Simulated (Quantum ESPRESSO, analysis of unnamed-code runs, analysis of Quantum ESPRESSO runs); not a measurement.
# Substitutional Se in Si: charge-transition level against experiment (Quantum ESPRESSO), part 5 of 6

Subject: substitutional Se in Si. Wanted: its charge-transition level, in one set-up (PBE, GBRV 1.5 PBE, 64-site cell, measured lattice, k: the zone centre alone then 2x2x2 shifted, dielectric constants 11.7 and 11.7 (handbook)). The model is a cell of 64 host atoms with 1 Si taken out and 1 Se put in. The level is the Fermi energy at which two charge states have equal formation energy, after a correction for the images of the charge. The measured lattice removes the functional's error in the volume.

Quantum ESPRESSO 7.5; PBE, GBRV 1.5 PBE, 64-site cell, measured lattice, k: the zone centre alone then 2x2x2 shifted, dielectric constants 11.7 and 11.7 (handbook).

So far: Starting point; Relaxation, charge +2; Single point, charge +2; Relaxation, charge +1; Single point, charge +1.

### 6. Relaxation, charge 0

Level of this step: Quantum ESPRESSO plane-wave DFT, PBE, GBRV 1.5 PBE potentials; relaxation of all atoms of a defect supercell (Quantum ESPRESSO).

Contents of pw.in:

```
&CONTROL
  calculation = 'relax'
  prefix = 'pwscf'
  outdir = './tmp'
  pseudo_dir = './pseudo'
  tprnfor = .true.
  disk_io = 'low'
  nstep = 70
  forc_conv_thr = 0.00078
  etot_conv_thr = 0.0001
/
&SYSTEM
  ibrav = 0
  nat = 64
  ntyp = 2
  ecutwfc = 45
  ecutrho = 360
  nbnd = 133
  occupations = 'smearing'
  smearing = 'fd'
  degauss = 0.00073499
  nosym = .true.
/
&ELECTRONS
  conv_thr = 6d-08
  electron_maxstep = 100
  mixing_beta = 0.5
/
&IONS
  ion_dynamics = 'bfgs'
/
ATOMIC_SPECIES
Si    28.0850 si_pbe_v1.uspp.F.UPF
Se    78.9710 se_pbe_v1.uspp.F.UPF
CELL_PARAMETERS angstrom
  10.8619200000    0.0000000000    0.0000000000
   0.0000000000   10.8619200000    0.0000000000
   0.0000000000    0.0000000000   10.8619200000
ATOMIC_POSITIONS crystal
Si     0.0029375489   -0.0012579043    0.2533133489
Si    -0.0011417889    0.2477502753   -0.0038503058
[... 1 atom line left out ...]
Si     0.2522911974    0.2473342014    0.2529721591
Si     0.1274888955    0.1282582684    0.3729074218
Si     0.1281866819    0.3767602953    0.1278171291
[... 1 atom line left out ...]
Se     0.3738734004    0.3705467988    0.3752992828
[... 6 atom lines left out ...]
Si     0.3781258026    0.1282775593    0.6241773453
[... 5 atom lines left out ...]
Si     0.1280786771    0.6269802320    0.3722089024
[... 1 atom line left out ...]
Si     0.3775542089    0.6216440845    0.1231551028
[... 3 atom lines left out ...]
Si     0.2535597821    0.4977537350    0.5018633418
[... 3 atom lines left out ...]
Si     0.3714739708    0.6227803550    0.6269570619
[... 10 atom lines left out ...]
Si     0.5026371628    0.2465854666    0.4983949667
[... 3 atom lines left out ...]
Si     0.6223127647    0.3787194451    0.6246335416
[... 2 atom lines left out ...]
Si     0.4998224289    0.5011416171    0.2455441077
[... 14 atom lines left out ...]
Si     0.8780285850    0.8766459306    0.8719490357
K_POINTS gamma
```

The run is started by

```console
$ OMP_NUM_THREADS=1 mpirun -n 4 pw.x -in pw.in > pw.out
```

The program printed:

```text
[shortened: banners, details of potentials and solvers, and blank lines are left out]
[banner, memory and clock lines left out]
     gamma-point specific algorithms are used
     bravais-lattice index     =            0
     lattice parameter (alat)  =      20.5261  a.u.
     unit-cell volume          =    8648.0143 (a.u.)^3
     number of atoms/cell      =           64
     number of atomic types    =            2
     number of electrons       =       258.00
     number of Kohn-Sham states=          133
     kinetic-energy cutoff     =      45.0000  Ry
     charge density cutoff     =     360.0000  Ry
     scf convergence threshold =      6.0E-08
     mixing beta               =       0.5000
     number of iterations used =            8  plain     mixing
     energy convergence thresh.=      1.0E-04
     force convergence thresh. =      7.8E-04
     Exchange-correlation= SLA  PW   PBE  PBE
                           (   1   4   3   4   0   0   0)
     nstep                     =           70
     crystal axes: (cart. coord. in units of alat)
               a(1) = (   1.000000   0.000000   0.000000 )
               a(2) = (   0.000000   1.000000   0.000000 )
               a(3) = (   0.000000   0.000000   1.000000 )
     PseudoPot. # 1 for Si read from file:
     si_pbe_v1.uspp.F.UPF
     Pseudo is Ultrasoft + core correction, Zval =  4.0
[...]
PseudoPot. # 2 for Se read from file:
     se_pbe_v1.uspp.F.UPF
     Pseudo is Ultrasoft + core correction, Zval =  6.0
[...]
atomic species   valence    mass     pseudopotential
     Si                4.00    28.08500     Si( 1.00)
     Se                6.00    78.97100     Se( 1.00)
     No symmetry found
     site n.     atom                  positions (alat units)
         1        Si     tau(   1) = (   0.0029375  -0.0012579   0.2533133  )
         2        Si     tau(   2) = (  -0.0011418   0.2477503  -0.0038503  )
         3        Si     tau(   3) = (   0.2516331  -0.0005723  -0.0042656  )
         4        Si     tau(   4) = (   0.2522912   0.2473342   0.2529722  )
         5        Si     tau(   5) = (   0.1274889   0.1282583   0.3729074  )
         6        Si     tau(   6) = (   0.1281867   0.3767603   0.1278171  )
         7        Si     tau(   7) = (   0.3741122   0.1274760   0.1212223  )
         8        Se     tau(   8) = (   0.3738734   0.3705468   0.3752993  )
[...]
number of k points=     1  Fermi-Dirac smearing, width (Ry)=  0.0007
                       cart. coord. in units 2pi/alat
        k(    1) = (   0.0000000   0.0000000   0.0000000), wk =   2.0000000
     Dense  grid:   498462 G-vectors     FFT dimensions: ( 125, 125, 125)
     Smooth grid:   175982 G-vectors     FFT dimensions: (  90,  90,  90)
     starting charge     257.9576, renormalised to     258.0000
     Self-consistent Calculation
     iteration #  1     ecut=    45.00 Ry     beta= 0.50
     total energy              =    -647.37977372 Ry
     estimated scf accuracy    <       2.23112265 Ry
     iteration #  2     ecut=    45.00 Ry     beta= 0.50
     total energy              =    -647.29200016 Ry
     estimated scf accuracy    <       0.96351930 Ry
     iteration #  3     ecut=    45.00 Ry     beta= 0.50
     total energy              =    -647.39562598 Ry
     estimated scf accuracy    <       0.88708191 Ry
[...]
estimated scf accuracy    <       0.00002523 Ry
     iteration # 10     ecut=    45.00 Ry     beta= 0.50
     total energy              =    -647.52824477 Ry
     estimated scf accuracy    <       0.00001420 Ry
[... 130 further cycles ...]
     iteration #  7     ecut=    45.00 Ry     beta= 0.50
     total energy              =    -647.65814516 Ry
     estimated scf accuracy    <          2.1E-09 Ry
     iteration #  8     ecut=    45.00 Ry     beta= 0.50
     End of self-consistent calculation
          k = 0.0000 0.0000 0.0000 ( 21934 PWs)   bands (ev):
    -7.8879  -5.6243  -4.6815  -4.6802  -4.6798  -4.6097  -4.6076  -4.3450
    -3.7608  -3.7595  -3.7585  -3.6849  -3.6833  -3.6825  -3.6727  -3.6722
    -3.6719  -3.6050  -3.6027  -3.3943  -3.3932  -3.3924  -3.3708  -2.5238
    -1.6139  -1.6127  -1.6117  -1.6024  -1.6011  -1.4395  -1.4384  -1.4380
    -1.4335  -1.4227  -1.4217  -1.4209  -1.3848  -1.3840  -1.3838  -1.3684
    -1.3665  -0.8584  -0.7361  -0.7352  -0.7347   0.3416   0.6936   0.6950
     0.6964   0.7596   0.7602   0.7609   0.7644   0.7650   0.7657   0.7920
     0.7926   1.8886   1.8900   1.8920   2.3484   2.3487   2.3500   2.3743
[...]
the Fermi energy is     6.6561 ev
!    total energy              =    -647.65814516 Ry
     estimated scf accuracy    <          2.0E-10 Ry
     smearing contrib. (-TS)   =      -0.00000000 Ry
     internal energy E=F+TS    =    -647.65814516 Ry
     The total energy is F=E-TS. E is the sum of the following terms:
     one-electron contribution =     163.29022155 Ry
     hartree contribution      =      38.01399994 Ry
     xc contribution           =    -301.69149106 Ry
     ewald contribution        =    -547.27087560 Ry
     convergence has been achieved in   8 iterations
     Forces acting on atoms (cartesian axes, Ry/au):
     atom    1 type  1   force =    -0.00002829   -0.00022770    0.00002228
     atom    2 type  1   force =    -0.00020456    0.00062751   -0.00004866
     atom    3 type  1   force =     0.00035866    0.00003544    0.00003453
     atom    4 type  1   force =    -0.00013360   -0.00000152   -0.00058511
     atom    5 type  1   force =     0.00011386   -0.00015094    0.00040817
     atom    6 type  1   force =     0.00002949    0.00048168    0.00037278
     atom    7 type  1   force =     0.00036147    0.00017739   -0.00008952
     atom    8 type  2   force =     0.00031361    0.00048009   -0.00029969
[...]
Total force =     0.003867     Total SCF correction =     0.000023
     Energy error            =      4.0E-05 Ry
     Gradient error          =      8.9E-04 Ry/Bohr
     number of scf cycles    =  16
     number of bfgs steps    =  15
     energy             old  =    -647.6581050874 Ry
     energy             new  =    -647.6581451598 Ry
     CASE: energy            _new < energy            _old
     new trust radius        =       0.0044838163 bohr
     new conv_thr            =       0.0000000006 Ry
ATOMIC_POSITIONS (crystal)
Si               0.0002223899       -0.0000578507        0.2492608353
Si               0.0005183826        0.2488805551       -0.0002036218
Si               0.2493232499       -0.0002476376       -0.0001402269
Si               0.2386356014        0.2382711659        0.2385611870
Si               0.1233611880        0.1233875387        0.3760663151
Si               0.1237819146        0.3756967224        0.1230986318
Si               0.3759892469        0.1231145574        0.1232600646
Se               0.3750368069        0.3744433057        0.3749367784
[...]
Self-consistent Calculation
     iteration #  1     ecut=    45.00 Ry     beta= 0.50
     total energy              =    -647.65817096 Ry
     estimated scf accuracy    <       0.00000952 Ry
     iteration #  2     ecut=    45.00 Ry     beta= 0.50
     total energy              =    -647.65817125 Ry
     estimated scf accuracy    <       0.00000482 Ry
     iteration #  3     ecut=    45.00 Ry     beta= 0.50
     total energy              =    -647.65817209 Ry
     estimated scf accuracy    <       0.00000293 Ry
[...]
estimated scf accuracy    <       0.00000003 Ry
     iteration #  6     ecut=    45.00 Ry     beta= 0.50
     total energy              =    -647.65817251 Ry
     estimated scf accuracy    <          8.0E-09 Ry
     iteration #  7     ecut=    45.00 Ry     beta= 0.50
     total energy              =    -647.65817251 Ry
     estimated scf accuracy    <          2.2E-09 Ry
     iteration #  8     ecut=    45.00 Ry     beta= 0.50
     End of self-consistent calculation
          k = 0.0000 0.0000 0.0000 ( 21934 PWs)   bands (ev):
    -7.8859  -5.6241  -4.6807  -4.6802  -4.6801  -4.6096  -4.6087  -4.3458
    -3.7605  -3.7595  -3.7591  -3.6842  -3.6832  -3.6828  -3.6723  -3.6718
    -3.6716  -3.6057  -3.6039  -3.3929  -3.3924  -3.3923  -3.3716  -2.5253
    -1.6138  -1.6132  -1.6124  -1.6019  -1.6016  -1.4388  -1.4382  -1.4380
    -1.4337  -1.4219  -1.4211  -1.4206  -1.3845  -1.3842  -1.3840  -1.3681
    -1.3671  -0.8586  -0.7357  -0.7354  -0.7352   0.3418   0.6945   0.6955
     0.6961   0.7595   0.7604   0.7607   0.7645   0.7648   0.7657   0.7922
     0.7924   1.8896   1.8904   1.8921   2.3482   2.3485   2.3494   2.3751
[...]
the Fermi energy is     6.6551 ev
!    total energy              =    -647.65817251 Ry
     estimated scf accuracy    <          1.7E-10 Ry
     smearing contrib. (-TS)   =      -0.00000000 Ry
     internal energy E=F+TS    =    -647.65817251 Ry
     The total energy is F=E-TS. E is the sum of the following terms:
     one-electron contribution =     163.28847386 Ry
     hartree contribution      =      38.01496956 Ry
     xc contribution           =    -301.69152618 Ry
     ewald contribution        =    -547.27008975 Ry
     convergence has been achieved in   8 iterations
     Forces acting on atoms (cartesian axes, Ry/au):
     atom    1 type  1   force =     0.00002995    0.00003009   -0.00009704
     atom    2 type  1   force =     0.00006955    0.00029434    0.00014575
     atom    3 type  1   force =     0.00012581   -0.00004750    0.00002025
     atom    4 type  1   force =    -0.00001515   -0.00001484   -0.00027949
     atom    5 type  1   force =    -0.00003689   -0.00010712    0.00022349
     atom    6 type  1   force =    -0.00012053    0.00021128   -0.00001844
     atom    7 type  1   force =     0.00023935    0.00000098   -0.00007980
     atom    8 type  2   force =     0.00018916    0.00031570   -0.00022526
[...]
Total force =     0.003395     Total SCF correction =     0.000019
     Energy error            =      2.7E-05 Ry
     Gradient error          =      5.9E-04 Ry/Bohr
     bfgs converged in  17 scf cycles and  16 bfgs steps
     (criteria: energy <  1.0E-04 Ry, force <  7.8E-04 Ry/Bohr)
     End of BFGS Geometry Optimization
     Final energy             =    -647.6581725091 Ry
Begin final coordinates
ATOMIC_POSITIONS (crystal)
Si               0.0002223899       -0.0000578507        0.2492608353
Si               0.0005183826        0.2488805551       -0.0002036218
Si               0.2493232499       -0.0002476376       -0.0001402269
Si               0.2386356014        0.2382711659        0.2385611870
Si               0.1233611880        0.1233875387        0.3760663151
Si               0.1237819146        0.3756967224        0.1230986318
Si               0.3759892469        0.1231145574        0.1232600646
Se               0.3750368069        0.3744433057        0.3749367784
[...]
End final coordinates
```

Relaxation path:

| step | energy less that of the first step (eV) |
| --- | --- |
| 0 | 0.0000 |
| 1 | -0.8867 |
| 2 | -1.3988 |
| 3 | -1.6297 |
| 4 | -1.6796 |
| 5 | -1.7270 |
| 6 | -1.7468 |
| 7 | -1.7532 |
| 8 | -1.7585 |
| 9 | -1.7618 |
| 10 | -1.7629 |
| 11 | -1.7640 |
| 12 | -1.7653 |
| 13 | -1.7663 |
| 14 | -1.7668 |
| 15 | -1.7673 |
| 16 | -1.7677 |

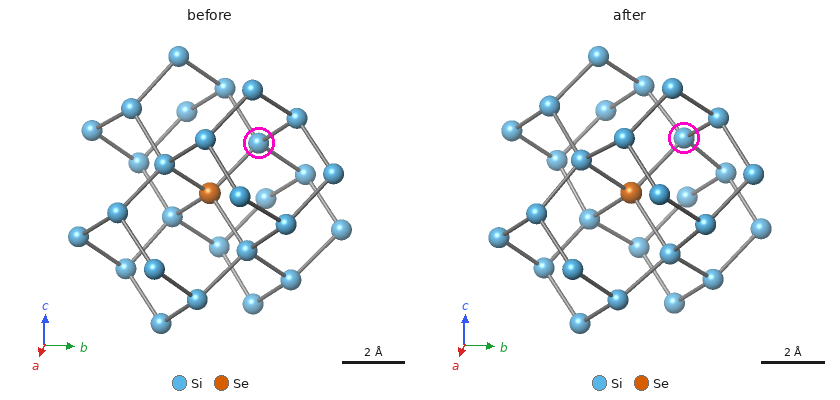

Before and after: the atoms that start within 5 Å of the centre. Si27, which moves most, is ringed if it is among them.

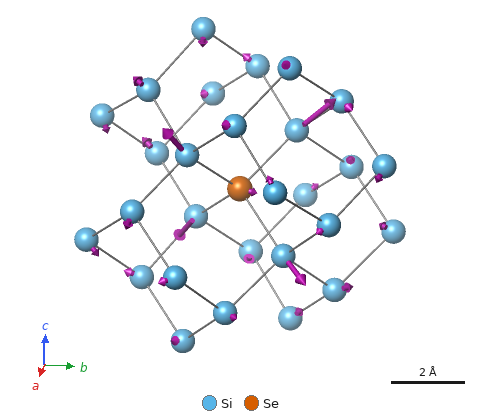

Displacements in the relaxation near the centre, exaggerated; the longest in the cell stands for 0.24 Å.

The atoms that moved most (Å):

| atom | dx | dy | dz | length |
| --- | --- | --- | --- | --- |
| Si27 | -0.164 | 0.144 | 0.098 | 0.239 |
| Si4 | -0.148 | -0.098 | -0.157 | 0.237 |
| Si42 | 0.097 | -0.092 | 0.140 | 0.194 |
| Si49 | 0.126 | 0.109 | -0.077 | 0.183 |
| Si5 | -0.045 | -0.053 | 0.034 | 0.077 |
| Si15 | -0.047 | -0.054 | 0.023 | 0.075 |
| Si6 | -0.048 | -0.012 | -0.051 | 0.071 |
| Si23 | -0.040 | 0.049 | 0.001 | 0.063 |

Neighbours of Se8 at the end:

| atom | distance (Å) |
| --- | --- |
| Si4 | 2.565 |
| Si27 | 2.565 |
| Si42 | 2.566 |
| Si49 | 2.568 |
| Si15 | 3.860 |
| Si37 | 3.861 |
| Si46 | 3.861 |
| Si5 | 3.861 |
| Si14 | 3.862 |
| Si31 | 3.862 |
| Si38 | 3.863 |
| Si7 | 3.863 |
| Si21 | 3.864 |
| Si6 | 3.864 |
| Si53 | 3.865 |
| Si23 | 3.866 |

From the first step to the last the energy fell by 1.768 eV, and the largest move was 0.24 Å (Si27 and 1 other atom alike). Judged within 0.08 Å, the space group went from P1 to P-43m.

(Continued in part 6 of 6.)

[Logs are printed without paths, hosts, clocks, repeated set-up lines and the standing remarks that a program may print on its own settings, such as how far it seeks lower states.]

[Hosts, paths, dates, database ids (printed as entryN), source tags and the programs' standing remarks are cut or masked in the printed files.]

[For some hosts the program warned that the k-mesh of the response run may be too coarse for force constants and the static dielectric constant; such warnings are not shown here.]
